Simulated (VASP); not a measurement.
## TiZn$_{3}$: geometry relaxation (part 1 of 2)

The run: geometry relaxation of TiZn$_{3}$ (Pm-3m, 4 atoms in the cell). Method and program: Kohn-Sham DFT of a periodic cell, PBE with dDsC, VASP PAW PBE potentials, recommended, no spin polarisation (VASP 6.6.1).

The structure derives from a Materials Project entry.

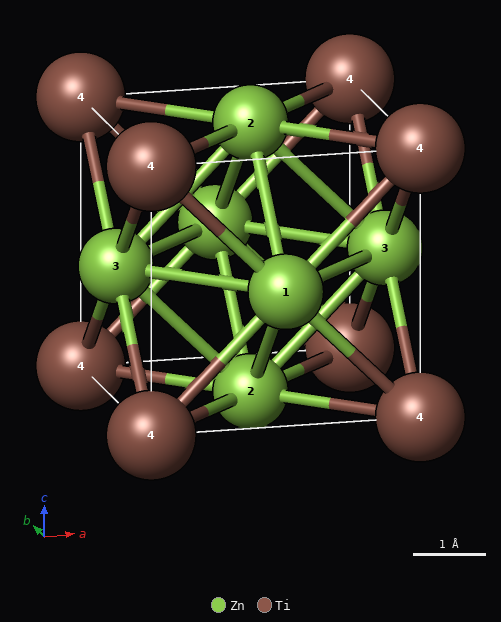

Figure 1. The starting structure (ball-and-stick view of the cell of the calculation, seen slightly off an axis; atoms are numbered from 1 in the order of the input).

### Summary

```json
{"quantity": "outcome", "value": "converged"}
{"quantity": "space group (tolerance 0.01 Å)", "value": "Pm-3m (221)"}
{"quantity": "electrons treated", "value": "48"}
{"quantity": "free energy", "value": "−12.9269 eV"}
{"quantity": "dispersion energy", "value": "−1.0127 eV"}
{"quantity": "Fermi energy", "value": "4.614 eV"}
{"quantity": "gap on the k-point mesh", "value": "none (metallic)"}
{"quantity": "pressure", "value": "−0.02 GPa"}
{"quantity": "final volume", "value": "58.68 Å³"}
{"quantity": "largest force (length of the vector) at the end", "value": "under 0.001 eV/Å"}
{"quantity": "final cell", "value": "a = 3.886 Å, b = 3.886 Å, c = 3.886 Å, α = 90.00°, β = 90.00°, γ = 90.00°"}
{"quantity": "hardware", "value": "1 thread of AMD EPYC (Zen 3), 192 GiB of memory available, shared host"}
{"quantity": "wall time", "value": "2.8 min"}
{"quantity": "peak memory", "value": "0.16 GiB"}
```

### INCAR
```
SYSTEM = TiZn3
ALGO = Normal
EDIFF = 1E-7
EDIFFG = -0.01
ENCUT = 600
GGA = PE
IBRION = 2
ISIF = 3
ISMEAR = -1
IVDW = 4
LASPH = .TRUE.
LCHARG = .FALSE.
LREAL = .FALSE.
LWAVE = .FALSE.
NELM = 100
NSW = 40
PREC = Accurate
SIGMA = 0.02
```

### KPOINTS
```
k-points
0
G
  7 7 7
  0 0 0
```

### POSCAR
```
TiZn3
3.8808
    1.000008560091      0.000000000000      0.000000000000
    0.000000000000      1.000008560091      0.000000000000
    0.000000000000      0.000000000000      1.000008560091
Zn Ti
3 1
Direct
    0.5000000000      0.0000000000      0.5000000000
    0.5000000000      0.5000000000      0.0000000000
    0.0000000000      0.5000000000      0.5000000000
    0.0000000000      0.0000000000      0.0000000000
```

Command:
```bash
cat potpaw_PBE.64/Zn/POTCAR potpaw_PBE.64/Ti_sv/POTCAR > POTCAR
mpirun -np 1 vasp_std > vasp.out
```

### OSZICAR
```
N       E                     dE             d eps       ncg     rms          rms(c)
DAV:   1     0.363979335594E+03    0.36398E+03   -0.26574E+04  1120   0.288E+03
DAV:   2     0.134812899605E+02   -0.35050E+03   -0.34481E+03  1120   0.519E+02
DAV:   3    -0.125198127085E+02   -0.26001E+02   -0.25295E+02  1432   0.150E+02
DAV:   4    -0.136036975144E+02   -0.10839E+01   -0.10749E+01  1508   0.234E+01
DAV:   5    -0.136214537041E+02   -0.17756E-01   -0.17751E-01  1248   0.285E+00    0.108E+01
DAV:   6    -0.122804727552E+02    0.13410E+01   -0.11991E+01  1332   0.327E+01    0.512E+00
DAV:   7    -0.119920296106E+02    0.28844E+00   -0.31925E+00  1348   0.138E+01    0.390E+00
DAV:   8    -0.119208050163E+02    0.71225E-01   -0.39295E-01  1368   0.669E+00    0.136E+00
DAV:   9    -0.119095976377E+02    0.11207E-01   -0.41245E-02  1264   0.170E+00    0.309E-01
DAV:  10    -0.119092070105E+02    0.39063E-03   -0.59824E-03  1352   0.709E-01    0.177E-01
DAV:  11    -0.119092987926E+02   -0.91782E-04   -0.27816E-03  1364   0.527E-01    0.121E-01
DAV:  12    -0.119091814563E+02    0.11734E-03   -0.56820E-04  1272   0.303E-01    0.167E-02
DAV:  13    -0.119091818872E+02   -0.43086E-06   -0.12414E-05  1368   0.356E-02    0.120E-02
DAV:  14    -0.119091789970E+02    0.28902E-05   -0.97481E-06  1368   0.303E-02    0.152E-03
DAV:  15    -0.119091790818E+02   -0.84829E-07   -0.46538E-07  1124   0.568E-03
   1 F= -.12923554E+02 E0= -.12920274E+02  d E =-.129236E+02
       N       E                     dE             d eps       ncg     rms          rms(c)
DAV:   1    -0.119403426919E+02   -0.31164E-01   -0.36531E-01  1348   0.842E+00    0.119E+00
DAV:   2    -0.119200120808E+02    0.20331E-01   -0.13389E-01  1352   0.483E+00    0.389E-01
DAV:   3    -0.119173548988E+02    0.26572E-02   -0.18536E-02  1340   0.973E-01    0.286E-01
DAV:   4    -0.119162105046E+02    0.11444E-02   -0.44534E-03  1480   0.659E-01    0.119E-01
DAV:   5    -0.119160156021E+02    0.19490E-03   -0.54341E-04  1552   0.160E-01    0.604E-02
DAV:   6    -0.119160189590E+02   -0.33568E-05   -0.15576E-04  1460   0.101E-01    0.584E-03
DAV:   7    -0.119160195446E+02   -0.58567E-06   -0.11577E-05  1284   0.298E-02    0.489E-03
DAV:   8    -0.119160197697E+02   -0.22500E-06   -0.11140E-06  1388   0.127E-02    0.156E-03
DAV:   9    -0.119160197855E+02   -0.15829E-07   -0.10330E-07   660   0.414E-03
   2 F= -.12927925E+02 E0= -.12924651E+02  d E =-.437065E-02
       N       E                     dE             d eps       ncg     rms          rms(c)
DAV:   1    -0.119159360516E+02    0.83718E-04   -0.78057E-05  1360   0.121E-01    0.178E-02
DAV:   2    -0.119159317397E+02    0.43119E-05   -0.32420E-05  1360   0.713E-02    0.631E-03
DAV:   3    -0.119159309151E+02    0.82466E-06   -0.55237E-06  1228   0.170E-02    0.423E-03
DAV:   4    -0.119159308005E+02    0.11453E-06   -0.94060E-07  1292   0.101E-02    0.170E-03
DAV:   5    -0.119159308535E+02   -0.52949E-07   -0.97886E-08   784   0.241E-03
   3 F= -.12927856E+02 E0= -.12924582E+02  d E =-.430222E-02
       N       E                     dE             d eps       ncg     rms          rms(c)
DAV:   1    -0.119160147122E+02   -0.83912E-04   -0.27128E-02  1348   0.228E+00    0.327E-01
DAV:   2    -0.119145112462E+02    0.15035E-02   -0.10444E-02  1352   0.135E+00    0.110E-01
DAV:   3    -0.119142810089E+02    0.23024E-03   -0.15574E-03  1332   0.279E-01    0.779E-02
DAV:   4    -0.119142011542E+02    0.79855E-04   -0.32634E-04  1488   0.187E-01    0.326E-02
DAV:   5    -0.119141882454E+02    0.12909E-04   -0.40897E-05  1548   0.447E-02    0.158E-02
DAV:   6    -0.119141901618E+02   -0.19164E-05   -0.10292E-05  1484   0.261E-02    0.113E-03
DAV:   7    -0.119141901020E+02    0.59752E-07   -0.69560E-07  1144   0.749E-03
   4 F= -.12926860E+02 E0= -.12923584E+02  d E =-.330578E-02
```

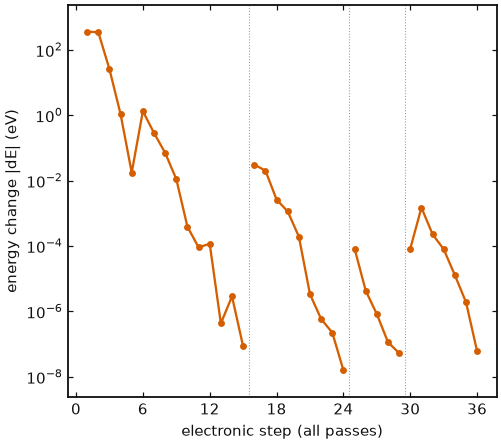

Figure 2. Convergence of the self-consistent field: energy change |dE| against the electronic step. Each stretch between dotted lines is the SCF of one geometry step of a relaxation. The 4 ionic steps take 5 to 15 electronic steps each. The density is held fixed in the first few steps, and dE rises again when its update begins.

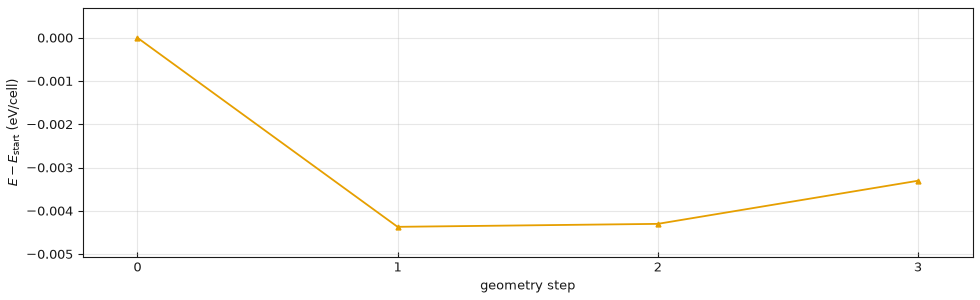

Figure 3. Progress of the relaxation, step by step (steps are counted from 0). The atoms keep their places relative to the cell (all moves are under 0.005 Å). Cell: a = b = c 3.881 → 3.886 Å (+0.1 %). Volume +0.4 %. The space group stays Pm-3m (No. 221). The energy falls by 3.3 meV per cell of the calculation in 3 geometry steps. All forces vanish by symmetry, so only the cell relaxes.

### Parts of OUTCAR
```
SYSTEM = TiZn3
   EDIFF = 1E-7
   EDIFFG = -0.01
   ENCUT = 600
   GGA = PE
   IBRION = 2
   ISIF = 3
   ISMEAR = -1
   IVDW = 4
   LASPH = .TRUE.
   LREAL = .FALSE.
   NELM = 100
   NSW = 40
   PREC = Accurate
  IVDW =   4
  VDW_RADIUS =    50.000 A
  VDW_S6 aka ATT0 =    13.960
  VDW_SR aka BTT0 =     1.320

 ion  position               nearest neighbor table
   1  0.500  0.000  0.500-   2 2.74   3 2.74   4 2.74   2 2.74   4 2.74   2 2.74   3 2.74   2 2.74
                             3 2.74   4 2.74   4 2.74   3 2.74
   2  0.500  0.500  0.000-   1 2.74   3 2.74   4 2.74   1 2.74   3 2.74   1 2.74   4 2.74   1 2.74
                             3 2.74   4 2.74   3 2.74   4 2.74
   3  0.000  0.500  0.500-   1 2.74   2 2.74   4 2.74   2 2.74   4 2.74   1 2.74   4 2.74   4 2.74
                             1 2.74   2 2.74   2 2.74   1 2.74
   4  0.000  0.000  0.000-   1 2.74   2 2.74   3 2.74   1 2.74   3 2.74   2 2.74   3 2.74   3 2.74
                             1 2.74   2 2.74   1 2.74   2 2.74

  LATTYP: Found a simple cubic cell.
 ALAT       =     3.8808332200

  Lattice vectors:

 A1 = (   3.8808332200,   0.0000000000,   0.0000000000)
 A2 = (   0.0000000000,   3.8808332200,   0.0000000000)
 A3 = (   0.0000000000,   0.0000000000,   3.8808332200)

Analysis of symmetry for initial positions (statically):
=====================================================================
 Subroutine PRICEL returns:
 Original cell was already a primitive cell.

 Routine SETGRP: Setting up the symmetry group for a
 simple cubic supercell.

 Subroutine GETGRP returns: Found 48 space group operations
 (whereof 48 operations were pure point group operations)
 out of a pool of 48 trial point group operations.

The static configuration has the point symmetry O_h .

Analysis of symmetry for dynamics (positions and initial velocities):
=====================================================================
 Subroutine PRICEL returns:
 Original cell was already a primitive cell.

 Routine SETGRP: Setting up the symmetry group for a
 simple cubic supercell.

 Subroutine GETGRP returns: Found 48 space group operations
 (whereof 48 operations were pure point group operations)
 out of a pool of 48 trial point group operations.

The dynamic configuration has the point symmetry O_h .

 Subroutine INISYM returns: Found 48 space group operations
 (whereof 48 operations are pure point group operations),
 and found     1 'primitive' translations

----------------------------------------------------------------------------------------

                                     Primitive cell

  volume of cell :      58.4487

  direct lattice vectors                    reciprocal lattice vectors
     3.880833220  0.000000000  0.000000000     0.257676623  0.000000000  0.000000000
     0.000000000  3.880833220  0.000000000     0.000000000  0.257676623  0.000000000
     0.000000000  0.000000000  3.880833220     0.000000000  0.000000000  0.257676623

  length of vectors
     3.880833220  3.880833220  3.880833220     0.257676623  0.257676623  0.257676623

  position of ions in fractional coordinates (direct lattice)
     0.500000000  0.000000000  0.500000000
     0.500000000  0.500000000  0.000000000
     0.000000000  0.500000000  0.500000000
     0.000000000  0.000000000  0.000000000

  ion indices of the primitive-cell ions
   primitive index   ion index
                 1           1
                 2           2
                 3           3
                 4           4

----------------------------------------------------------------------------------------

 KPOINTS: k-points

Automatic generation of k-mesh.
 Grid dimensions read from file:
 generate k-points for:    7    7    7

 Generating k-lattice:

  Cartesian coordinates                     Fractional coordinates (reciprocal lattice)
     0.036810946  0.000000000  0.000000000     0.142857143  0.000000000  0.000000000
     0.000000000  0.036810946  0.000000000     0.000000000  0.142857143  0.000000000
     0.000000000  0.000000000  0.036810946     0.000000000  0.000000000  0.142857143

  Length of vectors
     0.036810946  0.036810946  0.036810946

  Shift w.r.t. Gamma in fractional coordinates (k-lattice)
     0.000000000  0.000000000  0.000000000

 Subroutine IBZKPT returns following result:
 ===========================================

 Found     20 irreducible k-points:

 Following reciprocal coordinates:
            Coordinates               Weight
  0.000000  0.000000  0.000000      1.000000
  0.142857  0.000000  0.000000      6.000000
  0.285714  0.000000  0.000000      6.000000
  0.428571  0.000000  0.000000      6.000000
  0.142857  0.142857  0.000000     12.000000
  0.285714  0.142857  0.000000     24.000000
  0.428571  0.142857  0.000000     24.000000
  0.285714  0.285714  0.000000     12.000000
  0.428571  0.285714  0.000000     24.000000
  0.428571  0.428571  0.000000     12.000000
  0.142857  0.142857  0.142857      8.000000
  0.285714  0.142857  0.142857     24.000000
  0.428571  0.142857  0.142857     24.000000
  0.285714  0.285714  0.142857     24.000000
  0.428571  0.285714  0.142857     48.000000
  0.428571  0.428571  0.142857     24.000000
  0.285714  0.285714  0.285714      8.000000
  0.428571  0.285714  0.285714     24.000000
  0.428571  0.428571  0.285714     24.000000
  0.428571  0.428571  0.428571      8.000000
   k-points           NKPTS =     20   k-points in BZ     NKDIM =     20   number of bands    NBANDS=     28
   number of dos      NEDOS =    301   number of ions     NIONS =      4
   total plane-waves  NPLWV =  32768
   dimension x,y,z NGX =    32 NGY =   32 NGZ =   32
   dimension x,y,z NGXF=    64 NGYF=   64 NGZF=   64
   ions per type =               3   1
   NGX,Y,Z   is equivalent  to a cutoff of  13.71, 13.71, 13.71 a.u.
   NGXF,Y,Z  is equivalent  to a cutoff of  27.42, 27.42, 27.42 a.u.
 SYSTEM =  TiZn3
   PREC   = accura    normal or accurate (medium, high low for compatibility)
   ISTART =      0    job   : 0-new  1-cont  2-samecut
   ICHARG =      2    charge: 1-file 2-atom 10-const
   ISPIN  =      1    spin polarized calculation?
   LNONCOLLINEAR =      F non collinear calculations
   LSORBIT =      F    spin-orbit coupling
   LASPH  =      T    aspherical Exc in radial PAW
   ENCUT  =  600.0 eV  44.10 Ry    6.64 a.u.   7.75  7.75  7.75*2*pi/ulx,y,z
   NELM   =    100;   NELMIN=  2; NELMDL= -5     # of ELM steps
   EDIFF  = 0.1E-06   stopping-criterion for ELM
   LREAL  =      F    real-space projection
   EDIFFG = -.1E-01   stopping-criterion for IOM
   NSW    =     40    number of steps for IOM
   IBRION =      2    ionic relax: 0-MD 1-quasi-New 2-CG
   NFREE  =      1    steps in history (QN), initial steepest desc. (CG)
   ISIF   =      3    stress and relaxation
   ISYM   =      2    0-nonsym 1-usesym 2-fastsym
   POTIM  = 0.5000    time-step for ionic-motion
   TEBEG  =    0.0;   TEEND  =   0.0 temperature during run
   PSTRESS=    0.0 pullay stress
   NELECT =      48.0000    total number of electrons
   NUPDOWN=      -1.0000    fix difference up-down
   EMIN   =  10.00;   EMAX   =-10.00  energy-range for DOS
   EFERMI =   0.00;   METHOD = LEGACY
   ISMEAR =    -1;   SIGMA  =   0.02  broadening in eV -4-tet -1-fermi 0-gaus
   EFERMI_NEDOS =   21; number of points for ismear=-14 and -15
   IALGO  =     38    algorithm
   IMIX   =      4    mixing-type and parameters
     AMIX     =   0.40;   BMIX     =  1.00
     AMIX_MAG =   1.60;   BMIX_MAG =  1.00
  volume/ion in A,a.u.               =      14.61        98.61
  Fermi-wavevector in a.u.,A,eV,Ry     =   1.533076  2.897093 31.978060  2.350321
  Thomas-Fermi vector in A             =   2.640193
   LORBIT       =      0    0 simple, 1 ext, 2 COOP (PROOUT), +10 PAW based schemes
   GGA     = PE    functional components
   LHFCALC =     F    Hartree Fock is set to
   AEXX    =    0.0000 exact exchange contribution
   IVDW    =     4    specifies the selected vdW correction
   LEPSILON=     F    determine dielectric tensor
   LRPA    =     F    only Hartree local field effects (RPA)
 conjugate gradient relaxation of ions
 non-spin polarized calculation
  energy-cutoff  :      600.00
  volume of cell :       58.45
 maximum number of plane-waves:      1965
 NGX is ok and might be reduce to    32
   NGX = 15   NGY = 15   NGZ = 15

--------------------------------------- Ionic step        1  -------------------------------------------

 number of electron      47.9999980 magnetization

 Free energy of the ion-electron system (eV)
  ---------------------------------------------------
  ext. energy  EPLUGINS =         0.00000000
  ---------------------------------------------------
  free energy    TOTEN  =       -11.90917908 eV

  energy without entropy =      -11.90261882  energy(sigma->0) =      -11.90589895

------------------------ aborting loop because EDIFF is reached ----------------------------------------

  dDsC method for vdW energy calculation

  Number of pair interactions contributing to vdW energy:   89432

  Edisp (eV):   -1.01438

  FORCE on cell =-STRESS in cart. coord.  units (eV):
  Direction    XX          YY          ZZ          XY          YZ          ZX
  --------------------------------------------------------------------------------------
  -------------------------------------------------------------------------------------
  Total       0.15613     0.15613     0.15613     0.00000    -0.00000     0.00000
  in kB       4.27984     4.27984     4.27984     0.00000    -0.00000     0.00000
  external pressure =        4.28 kB  Pullay stress =        0.00 kB

 VOLUME and BASIS-vectors are now :
 -----------------------------------------------------------------------------
  energy-cutoff  :      600.00
  volume of cell :       58.45
      direct lattice vectors                 reciprocal lattice vectors
     3.880833220  0.000000000  0.000000000     0.257676623  0.000000000  0.000000000
     0.000000000  3.880833220  0.000000000     0.000000000  0.257676623  0.000000000
     0.000000000  0.000000000  3.880833220     0.000000000  0.000000000  0.257676623

 POSITION                                       TOTAL-FORCE (eV/Angst)
```
